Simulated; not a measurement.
# S_i (6-fold void) (+2) in a 48-atom cell of PdSO4 (C2/c), part 2 of 2

Aim: the structure, spin and electronic states of S_i (6-fold void) in PdSO4 (C2/c) with charge +2. The model is a cell of 48 host atoms with 1 S put in.

Plane-wave PAW DFT, PBEsol; relaxation and single points of a defect supercell at fixed charge in a uniform background.

So far: The starting structure; Relaxation, PBEsol.

### 2. Relaxation, PBEsol (continued)

Level of this step: plane-wave PAW DFT, PBEsol; relaxation of all atoms of a defect supercell at fixed charge in a uniform background.

Relaxation path:

```
step  energy less that of the first step (eV)  largest force component (eV/Å)
   1                                   0.0000                          9.3132
   2                                  -2.7432                          5.8168
   3                                  -4.5678                          1.0606
   4                                  -4.8535                          0.4861
   5                                  -4.9270                          0.6798
   6                                  -4.9534                          0.3550
   7                                  -4.9754                          0.3154
   8                                  -5.0093                          0.3487
   9                                  -5.0589                          0.9718
  10                                  -5.1315                          0.3694
  11                                  -5.1259                          1.1191
  12                                  -5.1902                          0.2282
  13                                  -5.1626                          0.2719
  14                                  -5.2021                          0.1426
  15                                  -5.2034                          0.0796
  16                                  -5.2045                          0.0649
  17                                  -5.2044                          0.0791
  18                                  -5.2045                          0.0651
  19                                  -5.2044                          0.0788
  20                                  -5.2047                          0.0522
  21                                  -5.2044                          0.0406
  22                                  -5.2049                          0.0093
```

Relaxation steps 11, 13, 17, 19, 21 were tried and not accepted.

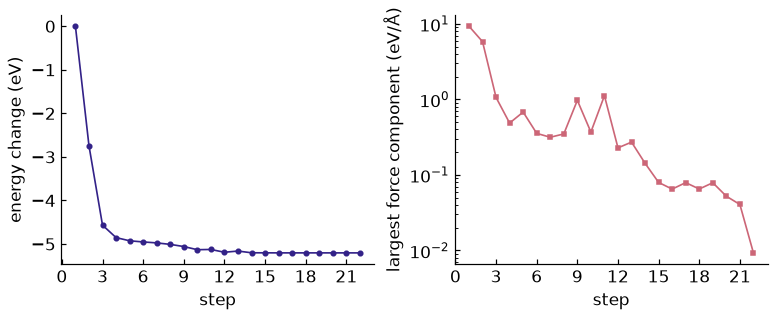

Energy and largest force along the relaxation.

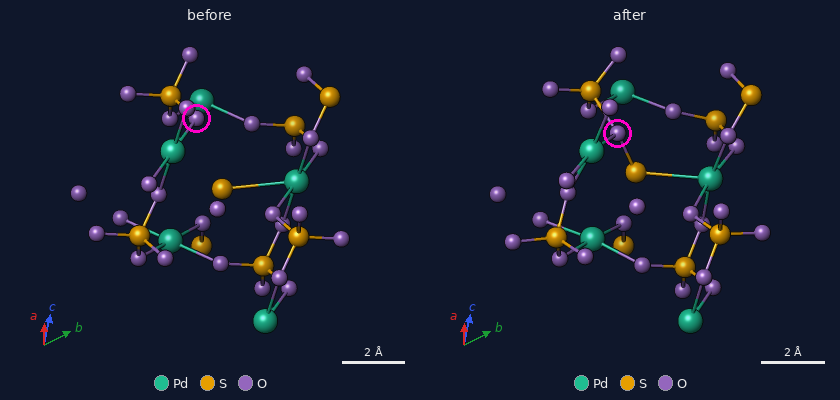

Before and after: the atoms that start within 5 Å of the centre. O38, which moves most, is ringed if it is among them. Bonds to atoms that aren't drawn are left out.

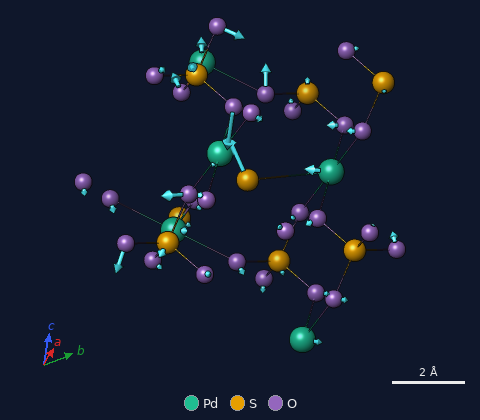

Displacements in the relaxation from the typed sites near the centre, exaggerated, the mean shift taken out; the longest in the cell stands for 0.62 Å. Bonds to atoms that aren't drawn are left out.

The atoms that moved most (Å, from the sites as typed, ahead of the random displacement, the mean shift of all atoms taken out):

```
atom      dx      dy      dz  length
 O38  -0.102  -0.542  -0.283   0.619
 S49   0.130   0.493  -0.137   0.528
 O26  -0.299   0.179  -0.093   0.360
 O30  -0.239  -0.225  -0.079   0.337
 O31   0.221   0.246  -0.035   0.333
 O25   0.051  -0.190   0.254   0.321
 O33   0.160   0.132  -0.169   0.268
 Pd1   0.184   0.144  -0.074   0.245
```

The largest force component ends at 0.0093 eV/Å, within the tolerance of 0.02 eV/Å. The energy fell by 5.20 eV, counted from the randomly displaced start.

Neighbours of S49 at the end:

```
atom  distance (Å)
 O38         1.653
 Pd6         2.399
 O26         2.696
 O46         2.786
 O33         2.827
 Pd2         2.827
 O28         2.978
 S13         2.980
 O31         2.987
 O32         2.998
```

Among the atoms that came to bonding distance: O38–S49 1.65 Å (from 2.66).

### 3. Levels and charges at this geometry

The relaxed structure is kept and the sampling changed to a 2×2×2 shifted mesh. This run also reports how far each state near the gap is spread.

The sampling is now a 2×2×2 shifted mesh.

Input file qp2.point/input.yaml:

```yaml
crystal:
  checkpoint: "../qp2.relax_smeared.run"
  host: checkpoint
total_charge: 2
basis:
  ecutwfc: 420
  xc_grid: 2
hamiltonian:
  xc: pbesol
kpoints:
  mp_grid: { grid: [2, 2, 2], shift: [0.5, 0.5, 0.5] }
scf:
  occupations: { method: fermi_dirac, width: 0.01 }
  max_iter: 100
output:
  forces: true
  eigenvalues: true
  charged_corrections:
    epsilon: [[4.13, 0.0, -0.51], [0.0, 4.21, 0.0], [-0.51, 0.0, 4.55]]
    static_epsilon: [[5.72, 0.0, -0.65], [0.0, 5.72, 0.0], [-0.65, 0.0, 6.31]]
    defect_position: [0.114707, 0.695658, 0.778911]
  eigenstates: { localisation: true }
  populations: true
  band_densities: [{ bands: [v1, v1] }, { bands: [c1, c1] }]
  write_density: true
  write_potential: true
  volumetric_format: npy
checkpoint:
  read: "../qp2.relax_smeared.run"
  write: "../qp2.point.run"
  compress: false
  write_wavefunctions: false
  write_every: 100000
```

The run is started by

```sh
dft run input.yaml --threads 4 --pin off --max-ram 6594MiB --backend cpu --events-out ev --progress --plain --runs-dir out
```

Numbers of over 12 decimals in the logs are rounded to 6 here.

What it wrote:

```text
[...]
crystal.checkpoint: the structure is that of <dir>, a `relax` run, at its step 22: its result, under pbesol at a charge of 2 e; 49 atoms read, 0 with a starting moment; crystal.structure_sha256 for this input is
[...]
Crystal: 49 atoms, lattice volume = 694.585 Å³
Basis set: ecut = 420 eV, 13597 PW (Γ), exchange–correlation on 144×128×144 points (8 copies of the dense FFT grid, shifted against one another)
Bands: 243, of which v1, the nominal top of the filled ones, is band 194 counted from 1 (193 counted from 0)
Symmetry: 1 space group operations
[...]
k-points: 4 of 8 (time reversal used)
[...]
Stability of the state it starts from, as read at its close in the unpolarized treatment: not read negative (Ritz values of 1 − χ₀K, real part plus size of imaginary part, from 1.0 to 1.1, by its mixing steps under no symmetry)
[...]
iter 1 solved again at ethr=1.24e-5 eV; its pass at ethr=3.10e-3 eV (dr2=4.83e-2 eV) is discarded
[...]
SCF iter  11: F=-81140.080903 eV  HF=-81140.080903 eV  |F-HF|=2.05e-8  |Δ(HF+E_count)|=   4.73e-8  Δρ=1.61e-6  dr2=2.01e-8  ethr=2.58e-11  ⟨swp⟩=9.0  Hψ=5972  notcnv=0
SCF 1 converged in 11 iterations: F = -81140.080903 eV  dr2 = 2.01e-8
[...]
SCF converged after 11 iterations
Free energy (F): -81140.080903 eV
[...]
Internal energy: -81140.080903 eV  (E = F + TS)
E sigma→0 (E₀):  -81140.080903 eV
Fermi energy:    5.372618 eV
[...]
--- Forces (eV/Å), atoms counted from 1 ---
  atom   1  Pd    -0.00454440    -0.02479333    -0.04067521
  atom   2  Pd     0.00254031     0.00100561     0.00182333
  [... 3 atoms left out ...]
  atom   6  Pd     0.02805362    -0.05196692     0.07374485
  [... 9 atoms left out ...]
  atom  16  S     -0.00871319    -0.00913449     0.03362001
  [... 9 atoms left out ...]
  atom  26  O      0.06303999     0.01442528    -0.02843901
  [... 1 atom left out ...]
  atom  28  O     -0.00951279     0.04242704     0.02685171
  [... 3 atoms left out ...]
  atom  32  O     -0.00431208     0.02439283    -0.03054058
  [... 5 atoms left out ...]
  atom  38  O      0.02868825     0.03919176    -0.04037236
  [... 5 atoms left out ...]
  atom  44  O     -0.02221526     0.01986972     0.05012672
  [... 1 atom left out ...]
  atom  46  O      0.03162233     0.10705042    -0.11988883
  [... 2 atoms left out ...]
  atom  49  S     -0.02582297     0.03574751    -0.01433636
  max |Σ_I F_I| component: 3.14e-5 eV/Å
[...]
F Makov-Payne    = n/a  (the rows are of the electrons' constant alone; dft place-levels tells what screens the charge)
[...]
--- Band table (eV) ---
[...]
[... further k-points left out ...]
--- Löwdin populations: 49 sites ---
  site symbol       q [e]
     0     Pd     16.6785
     1     Pd     16.5741
  [... 3 atoms left out ...]
     5     Pd     16.4924
  [... 9 atoms left out ...]
    15      S      3.5334
  [... 9 atoms left out ...]
    25      O      6.7391
  [... 1 atom left out ...]
    27      O      6.7173
  [... 3 atoms left out ...]
    31      O      6.7211
  [... 5 atoms left out ...]
    37      O      6.5449
  [... 5 atoms left out ...]
    43      O      6.7310
  [... 1 atom left out ...]
    45      O      6.7174
  [... 2 atoms left out ...]
    48      S      5.6345
  spilling = 0.015462 (of n_electrons = 388.000000)
--- Band densities, each state counted as filled ---
  window                                       electrons  max residual (eV)  cut levels
  bands: [v1, v1]                               2.000000             1.7e-9           0
  bands: [c1, c1]                               2.000000             9.1e-5           0
```

Elapsed: 19 s, on 4 threads of AMD EPYC 9R45, shared host; peak memory 3.2 GiB.

Under PBEsol at a 2×2×2 shifted mesh the largest force component on this structure is 0.18 eV/Å, so it isn't at rest in these settings.

From eigenstates.tsv, first k-point; energies on the run's zero. The participation number counts the atoms that a state is spread over, of 49; bands count from 0.

```
spin  band  energy (eV)  occupation  participation  largest share on  share
both   188        4.833        2.00            9.2               Pd4   0.25
both   189        4.891        2.00           11.6               Pd1   0.17
both   190        4.925        2.00            6.3               Pd5   0.34
both   191        5.016        2.00           10.3               Pd8   0.17
both   192        5.050        2.00           11.6               S49   0.15
both   193        5.090        2.00            9.1               Pd7   0.22
both   194        5.650        0.00            6.0               S49   0.31
both   195        5.955        0.00            4.6               Pd6   0.44
both   196        6.311        0.00           11.1               Pd2   0.23
both   197        6.424        0.00            5.5               Pd3   0.41
both   198        6.488        0.00           10.9               Pd2   0.21
```

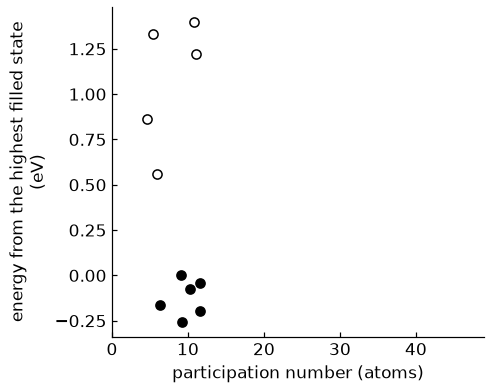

States next to the filling edge at the first k-point: energy against spread. Filled marks are occupied, open marks empty.

Under PBEsol at the first k-point of a 2×2×2 shifted mesh, the highest filled state is spread over 9 of 49 atoms, and the lowest empty one, 0.56 eV above it, is spread over 6 of 49 atoms.

Valence electrons by atom (Löwdin), nearest atoms first, with the excess over far atoms of the same element, which can also hold differences between inequivalent host sites (the log counts sites from 0):

```
atom  distance from the centre (Å)  electrons  excess
 S49                          0.52      5.634   2.107
 O38                          2.06      6.545  -0.176
 Pd6                          2.18     16.492  -0.184
 O46                          2.38      6.717  -0.004
 O32                          2.55      6.721   0.000
 O28                          2.62      6.717  -0.004
 Pd2                          2.67     16.574  -0.102
 O26                          2.76      6.739   0.018
```

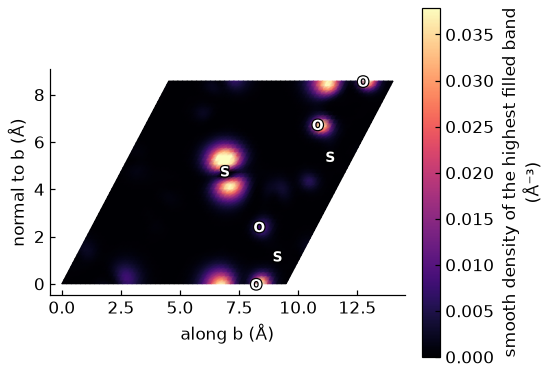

Smooth density of the highest filled band in the bc plane at fractional x = 0.115, through the centre, with atoms of S and O within 0.45 Å of it.

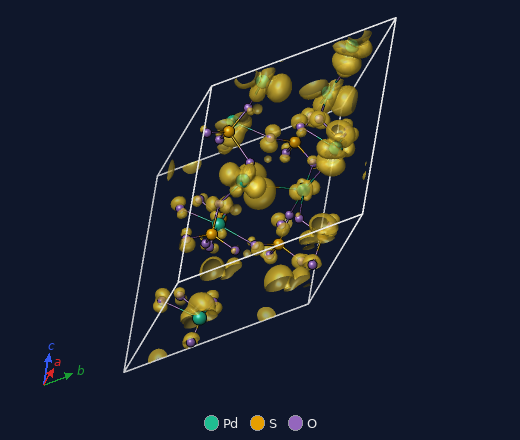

Surface of smooth density of the highest filled band = 0.011 Å⁻³, which holds about 70 % of the integral of its size. Bonds to atoms that aren't drawn are left out.

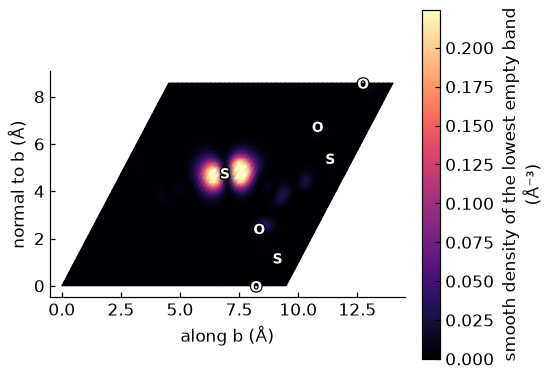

Smooth density of the lowest empty band in the bc plane at fractional x = 0.115, through the centre, with atoms of S and O within 0.45 Å of it.

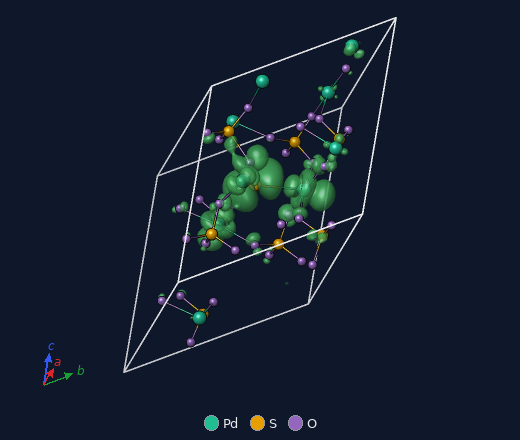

Surface of smooth density of the lowest empty band = 0.019 Å⁻³, which holds about 70 % of the integral of its size. Bonds to atoms that aren't drawn are left out.

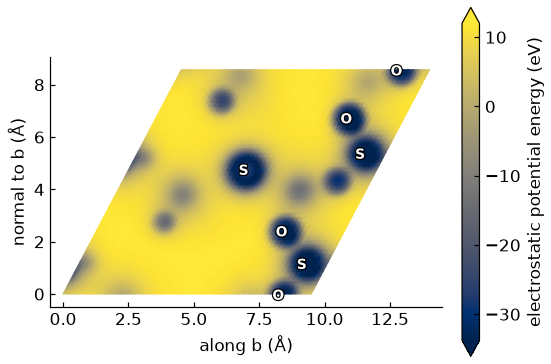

Electrostatic potential energy in the bc plane at fractional x = 0.115, through the centre, with atoms of S and O within 0.45 Å of it. With pseudopotentials it is smooth inside the atoms' cores, unlike the true potential.

### 4. Outcome

| Quantity | Value |
| --- | --- |
| charge | +2 |
| total moment | none, the run has no spin polarisation |
| energy gained in the first finished relaxation of this state as set up | 5.20 eV, from the start as set up |
| largest displacement from the places given at the start | 0.62 Å |
| neighbours of S49 | O 1.65, Pd 2.40, O 2.70, O 2.79, O 2.83, Pd 2.83 Å |
| highest filled state at the first k-point | spread over 9 of 49 atoms |
| lowest empty state at the first k-point | 0.56 eV above it, spread over 6 of 49 atoms |

**Reading.** At charge +2 the cell relaxes by 5.20 eV from its start (a figure that depends in part on that start) in its first finished relaxation; after the last one (PBEsol) atoms stand up to 0.62 Å from the places given at the start; at the first k-point the highest filled state is spread over 9 of 49 atoms and the lowest empty one lies 0.56 eV above it. The energy fell by 5.205 eV from the randomly displaced start; against the sites as typed, O38 ends farthest off, by 0.62 Å, once the mean shift is taken out. Fixed occupations did not converge here, and a width of 0.01 eV did. Filled and empty levels lie under 1 eV apart, and no spin-polarised run was made, so a triplet could lie lower. Keep in mind: PBEsol makes the gap too small and tends to spread out bound carriers; spin–orbit coupling, which can matter with heavy atoms, is left out; force components of up to 0.18 eV/Å remain in a run at the final settings.

[Logs are printed without paths, hosts, clocks, repeated set-up lines and the standing remarks that a program may print on its own settings, such as how far it seeks lower states.]

[Hosts, paths, dates, database ids (printed as entryN), source tags and the programs' standing remarks are cut or masked in the printed files.]

[A defect's name tells the site on which it was built; relaxed atoms can leave that site.]

[For some hosts the program warned that the k-mesh of the response run may be too coarse for force constants and the static dielectric constant; such warnings are not shown here.]
